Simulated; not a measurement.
# The crystal structure of CuTe₂

CuTe₂, cubic, space group Pa3̄ (No. 205), a = 6.741 Å. The picture shows the structure after relaxing cell and atoms with RPBE.

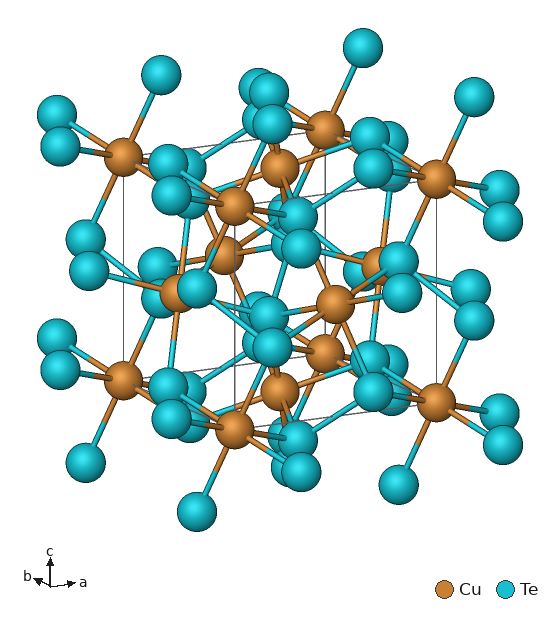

Thin lines mark the conventional cell. Atoms beyond the cell are drawn where they complete the neighbours of those inside.

Around each Cu lie six Te, at the corners of an octahedron, 2.80 Å away. The CuTe₆ octahedra share corners with one another. Each Te is bound to three Cu and one Te. Taken together, the bonds run through the whole crystal in three dimensions.

With 4 formula units in a cell of 306.3 Å³ the density is 6.91 g/cm³. Whether CuTe₂ takes this structure at room conditions isn't tested here.

Run time: 1.8 min on 4 threads of Arm Neoverse V1, shared host (cell relaxation, RPBE, CuTe2, 12 atoms, k-mesh 6×6×6, cutoff 420 eV).
